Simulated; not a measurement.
# KCl (Sylvite, Fm-3m): vibrational entropy S against temperature, fitted and tested on a withheld row

System: KCl (Sylvite, Fm-3m), 1 K and 1 Cl in the cell. Cell as run: a = 4.512, b = 4.512, c = 4.512 Å, angles 60.0, 60.0, 60.0°, 2 atoms. From the study “KCl (Sylvite, Fm-3m): from the cell to its phonons”.

Method: DFT PBE, scalar-relativistic, plane waves, PAW. Settings shared by all rows: cutoff 420 eV, 8×8×8 k-mesh, 4×4×4 q-mesh, fixed occupations. Without the field, the optical modes at Γ form one degenerate level at 125 cm⁻¹. With the macroscopic field of the longitudinal modes the top of the zone-centre spectrum lies at 196 cm⁻¹, against 125 cm⁻¹ without it. These are harmonic frequencies at zero temperature: anharmonic shifts, linewidths and thermal expansion are left out.

Harmonic thermodynamic functions per atom, from the density of states. Interpolated from a 4×4×4 q mesh.

Results; the value marked ? is withheld:

```csv
temperature (K),vibrational entropy S (J/mol-atom/K)
0,0.00
50,6.37
100,17.97
200,33.44
300,43.19
400,50.24
500,55.74
600,60.26
700,?
800,67.40
900,70.33
1000,72.95
```

What vibrational entropy S should the row at temperature = 700 K hold? Fit a suitable law to the other rows.

**Law.** At high temperature the harmonic entropy is S = 3R [ln(T/θ₀) + 1] + b/T², with kθ₀ the geometric mean of ħω, so S − 3R ln T is a straight line in 1/T² (3R = 24.943 J/(mol K), T in K). Only rows from 300 K up are used. In symbols, S − 3R ln T = c0 + c1 (10⁴/T²), with vibrational entropy S in J/mol-atom/K.

**Fit.** Least squares on 7 rows: the means are 0.0399084 for 10⁴/T² and -99.2712 for S − 3R ln T; the sums about the means are Sxx = 0.00797109 and Sxy = 0.0213658. So c1 = Sxy/Sxx = 2.6804 and c0 = -99.2712 − c1 × 0.0399084 = -99.3782.

```csv
temperature (K),10⁴/T²,S − 3R ln T,computed,fit,computed − fit
300,0.11111,-99.0817,43.19,43.191,-0.001
400,0.0625,-99.2075,50.24,50.237,0.003
500,0.04,-99.2735,55.74,55.742,-0.002
600,0.027778,-99.3012,60.26,60.257,0.003
800,0.015625,-99.3369,67.40,67.401,-0.001
900,0.012346,-99.3449,70.33,70.330,0.000
1000,0.01,-99.3529,72.95,72.952,-0.002
```

The intercept is 3R (1 − ln θ₀), so θ₀ = exp(1 − c0/3R) = 146 K, or 102 cm⁻¹.

**Prediction.** At temperature = 700 K, 10⁴/T² = 0.020408, the fit gives S − 3R ln T = -99.3235, so the law predicts 64.083 J/mol-atom/K. The computed value is 64.08 J/mol-atom/K, within one unit of its last digit of the prediction. The row lies between fitted rows, so this is an interpolation.

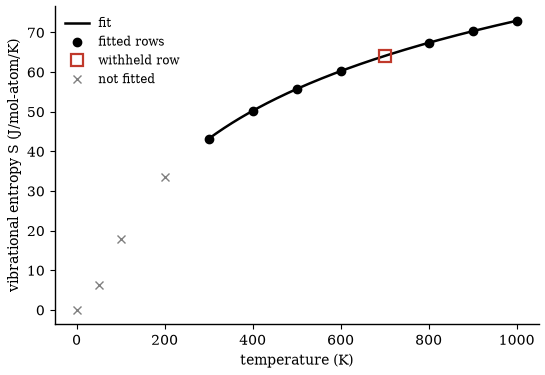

The rows, the fitted law and the withheld row.

Measured cost: 74 s on 4 threads of Arm Neoverse V1, shared host (DFPT phonons, PBE, KCl, 2 atoms, k-mesh 8×8×8, cutoff 420 eV, q-mesh 4×4×4).

[Logs are printed without paths, hosts, clocks, repeated set-up lines and the standing remarks that a program may print on its own settings, such as how far it seeks lower states.]

[Hosts, paths, dates, database ids (printed as entryN), source tags and the programs' standing remarks are cut or masked in the printed files.]
